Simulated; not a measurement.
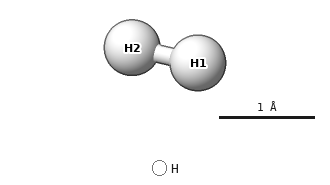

*The input geometry (ball-and-stick view, seen at an oblique angle; atoms are numbered from 1 in the order of the input).*

Bond lengths as drawn: H–H 0.75 Å.

## Single-point calculation, with input and output: H$_{2}$

H$_{2}$, computed with RHF-CCSD(T), frozen core/def2-QZVPP.

The geometry comes from this level: PBE0-D4/def2-TZVP.

## The program's output
```
Functional definition: HF
  name "HF"
  cite "Fock, Z. Phys. 61, 126 (1930) doi:10.1007/BF01340294"
  parent pbe
  exchange = exact_x
  correlation = 0
338 factors; integrals over basis functions are off by at most 1.3e-3 eV
mean field evaluation 1: about -30.7554 eV, gradient 3.7e0 eV
mean field evaluation 2: about -30.7550 eV, gradient 3.7e0 eV
mean field evaluation 4: about -30.8436 eV, gradient 7.0e-2 eV
mean field evaluation 8: about -30.8436 eV, gradient 7.8e-7 eV
mean field -30.84358975 eV, -1.1334810169 hartree, gradient 7.7e-7 eV, S^2 0.000000; 0 other end points of the search recorded, 0 dependent functions left out
reference -30.84358975 eV, -1.1334810169 hartree; 1, 1 occupied and 59, 59 virtual orbitals, 338 factors
second order -0.90078142 eV of doubles, -0.00000000 eV of singles
cycle   1  -1.03154188 eV  change   -1.3e-1 eV  update   2.6e-2
cycle   2  -1.09835413 eV  change   -6.7e-2 eV  update   9.1e-3
cycle   3  -1.09848979 eV  change   -1.4e-4 eV  update   1.1e-3
cycle   4  -1.09874089 eV  change   -2.5e-4 eV  update   2.0e-4
cycle   5  -1.09868488 eV  change    5.6e-5 eV  update   2.8e-5
cycle   6  -1.09868250 eV  change    2.4e-6 eV  update   4.5e-6
cycle   7  -1.09868256 eV  change   -6.4e-8 eV  update   5.6e-7
```

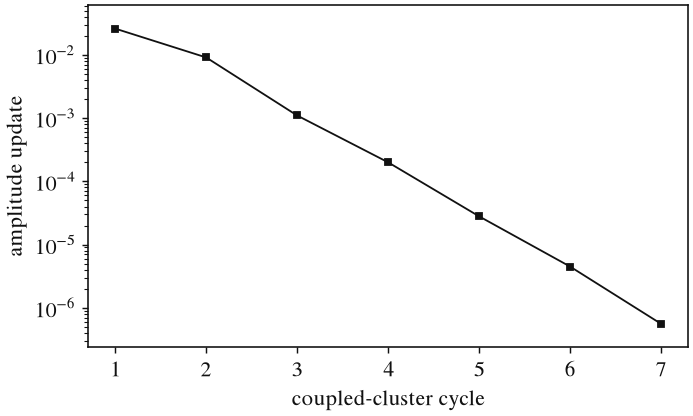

*Convergence of the coupled-cluster equations: amplitude update against the coupled-cluster cycle.*

The residual falls at every step.

```
perturbative correction -0.00000000 eV, -0.0000000000 hartree
Total energy: -31.94227232 eV, -1.1738568563 hartree
```

This output came from the following input.

## Input
```yaml
crystal:
  periodic: [false, false, false]
  atoms:
    - {symbol: H, position_ang: [-0.959983, 1.748633, 0.749342]}
    - {symbol: H, position_ang: [-1.472510, 1.438122, 0.304696]}
basis:
  gaussian: {orbitals: "def2-QZVPP.json"}
correlation: {method: ccsd_t}
```

Command:
```bash
dft run in.yaml --threads 8 --pin off --events-out ev --progress --plain --max-ram 19148MiB
```

## Results in brief

| quantity | value |
| --- | --- |
| outcome | converged |
| total energy | −31.9423 eV |
| mean-field energy | −30.8436 eV |
| CCSD correlation | −1.0987 eV |
| (T) correction | 0.0000 eV |
| T1 diagnostic | 0.006 |
| SCF solution under orbital rotations | stable |
| hardware | 8 threads of Intel Xeon, 31 GiB of memory available, shared host |
| peak memory | 0.49 GiB |

Timing: the CCSD(T)/def2-QZVPP run behind this (2 atoms in its input) took 0.15 s (wall time) on 8 threads of Intel Xeon 6975P-C. The machine was shared, and the program was a development build.
